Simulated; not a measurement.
# Single-point calculation, with input and output: C12Cl (part 1 of 2)

- system: C12Cl (slab, 13 atoms in the cell)
- method: DFT, PBE, plane waves, PAW, PAW set soft_1, no spin polarisation

The structure derives from a Materials Project entry. Figures and captions count atoms from 1; the log counts them from 0 in places.

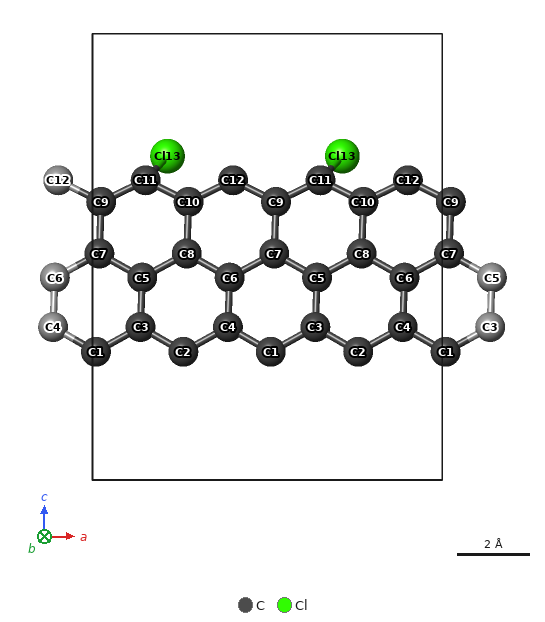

**Figure 1.** The structure as given in the input (ball-and-stick view of the 2 × 1 repeat of the cell, with the vacuum cut short, along the b axis; neighbours outside the cell are drawn fainter; atoms are numbered from 1 in the order of the input).

The input:
```yaml
crystal:
  lattice:
    - [4.9326910633, 0.0, 0.0]
    - [-1.2331727658, 8.7858796703, 0.0]
    - [0.0, 0.0, 20.2907133952]
  atoms:
    - { symbol: C, position: [0.0197005045, 0.078802018, 0.1971345178] }
    - { symbol: C, position: [0.5197005045, 0.078802018, 0.1971345178] }
    - { symbol: C, position: [0.2746256306, 0.0985025225, 0.2311704277] }
    - { symbol: C, position: [0.7746256306, 0.0985025225, 0.2311704277] }
    - { symbol: C, position: [0.2844758829, 0.1379035315, 0.2992422476] }
    - { symbol: C, position: [0.7844758829, 0.1379035315, 0.2992422476] }
    - { symbol: C, position: [0.0392967093, 0.1571967631, 0.3324023589] }
    - { symbol: C, position: [0.5392967093, 0.1571967631, 0.3324023589] }
    - { symbol: C, position: [0.0496769919, 0.1987214214, 0.4035397249] }
    - { symbol: C, position: [0.5496769919, 0.1987214214, 0.4035397249] }
    - { symbol: C, position: [0.3040736747, 0.2163109839, 0.4332382615] }
    - { symbol: C, position: [0.8040736747, 0.2163109839, 0.4332382615] }
    - { symbol: Cl, position: [0.4290736747, 0.4663109839, 0.4665092874] }
basis:
  ecutwfc: 420
kpoints:
  mp_grid: { grid: [6, 3, 1] }
hamiltonian:
  xc: pbe
  pseudopotentials: { kind: paw, paw: { folder: soft_1 } }
scf:
  occupations: { method: gaussian, width: 0.01 }
  mixing: { preconditioner: local_kerker }
output:
  forces: true
  eigenvalues: true
efield:
  axis: 3
  dipole_correction: true
  ramp_width: 0.04
```

Launched with:
```bash
dft run input.yaml --threads 4 --pin off --max-ram 12288MiB --backend cpu --events-out ev --progress --plain --runs-dir out
```

What the program printed:
```
Engine: dft, x86_64-unknown-linux-gnu
Pseudopotentials: kind: paw
Pseudopotential: C, paw, valence charge 4, recommended cutoff 420 eV (normal), [file]
Pseudopotential: Cl, paw, valence charge 7, recommended cutoff 420 eV (normal), [file]
Functional definition: PBE
  parameter kappa = 0.804
  parameter beta = 0.06672455060314922
  exchange = pbe_x(kappa = kappa, mu = beta*pi^2/3)
  correlation = pbe_c(beta = beta)
Crystal: 13 atoms, lattice volume = 879.360 Å³
Basis set: ecut = 420 eV, 17169 PW (Γ), exchange–correlation on 72×120×288 points (8 copies of the dense FFT grid, shifted against one another)
Bands: 41, of which v1, the nominal top of the filled ones, is band 28 counted from 1 (27 counted from 0)
Symmetry: 1 space group operations
Space group: P1 (ITA 1), of the structure as read, at distance tolerance 9.6e-5 Å
k-points: 10 of 18 (time reversal used)
Non-local potential: C, projectors of the file, l = 0: 2, l = 1: 2, l = 2: 1
Non-local potential: Cl, projectors of the file, l = 0: 2, l = 1: 2, l = 2: 1
PAW form: soft (Blöchl's): semilocal exchange-correlation on the pseudo side does not see the compensation charge
PAW one-centre angular grid: C, 110 points (default); XC on 64 Gauss nodes
PAW one-centre angular grid: Cl, 110 points (default); XC on 64 Gauss nodes
Initial density: superposition of atomic densities (neutral atoms: chi_scale 0, normalization atom)
Initial wavefunctions: pseudopotential atomic-orbital guess
Functional: x = pbe(κ = 0.804, μ = 0.2195149727645171), c = pbe(β = 0.06672455060314922)
```

The run behind this (13 atoms in its input) took 12 s on 4 threads of Intel Xeon Platinum 8488C (Sapphire Rapids), with a peak memory of 1.2 GiB. The host was shared, and the program was a development build.
